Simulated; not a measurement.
## Electronic structure of Yb2LuTaO6 in real space

```
Yb Lu O Ta
1.0
     8.26054    0.00000    0.00000
     0.00000    8.26054    0.00000
     0.00000    0.00000    8.26054
Yb Lu O Ta
8 4 24 4
Direct
  0.25000 0.25000 0.25000
  0.75000 0.75000 0.25000
  0.75000 0.25000 0.75000
  0.25000 0.75000 0.75000
  0.75000 0.25000 0.25000
  0.25000 0.75000 0.25000
  0.25000 0.25000 0.75000
  0.75000 0.75000 0.75000
  0.50000 0.00000 0.00000
  0.00000 0.50000 0.00000
  0.00000 0.00000 0.50000
  0.50000 0.50000 0.50000
  0.23988 0.00000 0.00000
  0.73988 0.50000 0.00000
  0.73988 0.00000 0.50000
  0.23988 0.50000 0.50000
  0.76012 0.00000 0.00000
  0.26012 0.50000 0.00000
  0.26012 0.00000 0.50000
  0.76012 0.50000 0.50000
  0.00000 0.23988 0.00000
  0.50000 0.73988 0.00000
  0.50000 0.23988 0.50000
  0.00000 0.73988 0.50000
  0.50000 0.26012 0.00000
  0.00000 0.76012 0.00000
  0.00000 0.26012 0.50000
  0.50000 0.76012 0.50000
  0.00000 0.00000 0.23988
  0.50000 0.50000 0.23988
  0.50000 0.00000 0.73988
  0.00000 0.50000 0.73988
  0.50000 0.00000 0.26012
  0.00000 0.50000 0.26012
  0.00000 0.00000 0.76012
  0.50000 0.50000 0.76012
  0.00000 0.00000 0.00000
  0.50000 0.50000 0.00000
  0.50000 0.00000 0.50000
  0.00000 0.50000 0.50000
```

Space group Fm-3m; computed without spin polarisation; no Hubbard U on the f states and no spin–orbit coupling.

Method: DFT PBE, scalar-relativistic, plane waves, PAW.

The density is the valence pseudo-density of a PAW calculation; it isn't the true density close to the nuclei.

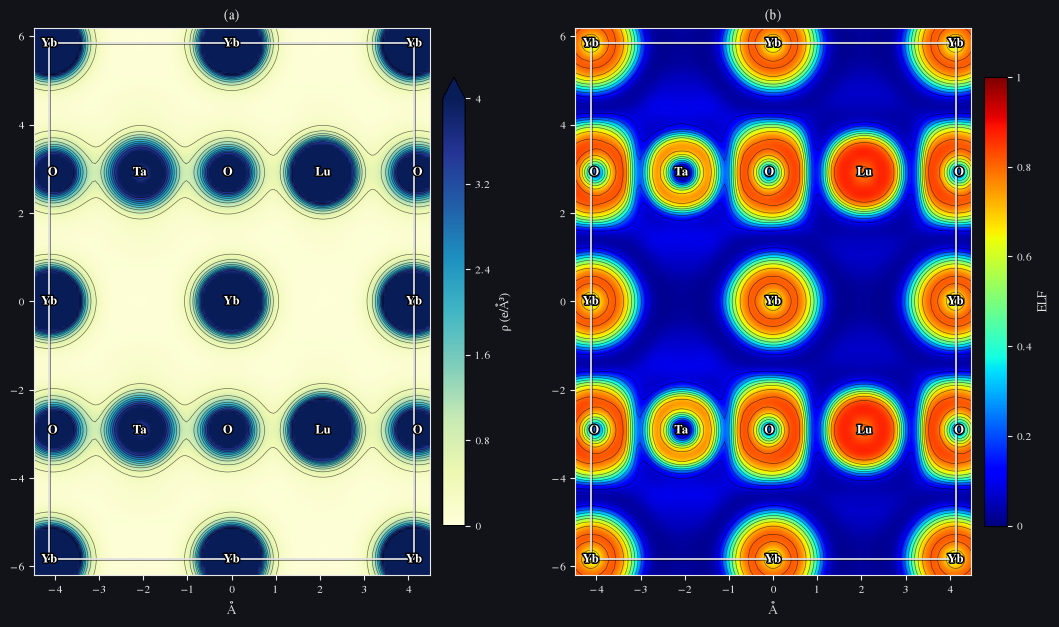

Figure 1. (a) valence pseudo-density; (b) ELF on the (110) plane of the conventional cell.

Question: Read the bonding off the picture.

Answer: Atoms in the plane: Yb, Lu, O and Ta. Ta–O (1.98 Å): ρ at the midpoint is about 0.92 e/Å³; the ELF peaks at about 0.80 in the valence shell of O, 0.6 Å from its nucleus, and drops to about 0.20 between the two atoms: no shared electron pair shows on this line. Lu–O (2.15 Å): the density is about 0.58 e/Å³ at the midpoint; the ELF peaks at about 0.85 in the valence shell of O, 0.6 Å from its nucleus, and drops to about 0.15 between the two atoms; no shared electron pair shows on this line. Yb–O (2.92 Å): ρ at the midpoint is about 0.1 e/Å³; the ELF is about 0.05 at the midpoint: no shared electron pair shows on this line. Between the atoms the lowest density in this plane is 0.03 e/Å³. The features right at Yb, Lu and Ta lie inside the PAW spheres, where the map follows smoothed inner orbitals and isn't to be read closely.

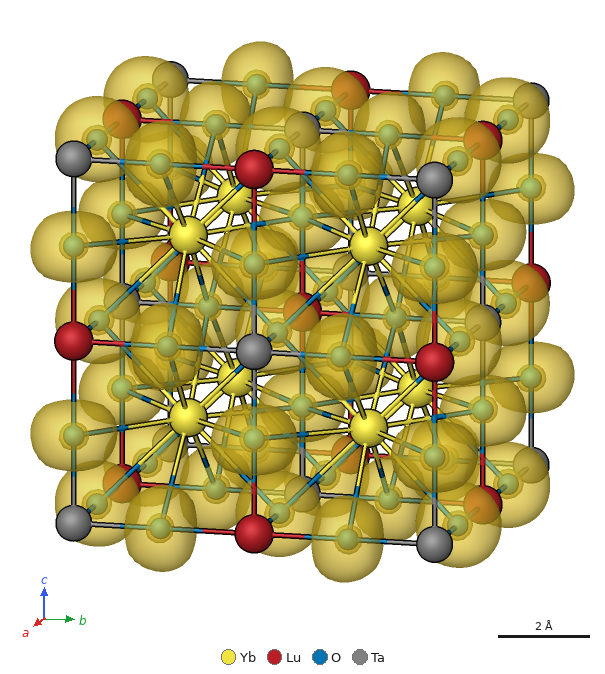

Figure 2. Isosurface of the ELF at 0.65 (yellow), seen slightly off an axis. Only the valence region is drawn (cores and ρ < 0.01 e/Å³ removed). Sticks mark near contacts.

Question: Where are the electrons localised?

Answer: The ELF exceeds this value in 24 regions wrapped around O (the valence shell of each), counted in one cell of 40 atoms. Regions shared between cells count once.

Timing: the PBE cell relaxation behind this (10 atoms in its input) needed 20 s (wall time) on 8 threads of Arm Neoverse V1, with a peak memory of 0.97 GiB. The command was `dft run input.yaml --threads 8 --pin off --max-ram 14336MiB --backend cpu --events-out ev --progress --plain --runs-dir out`. The host was shared with other jobs. The program was a development build.
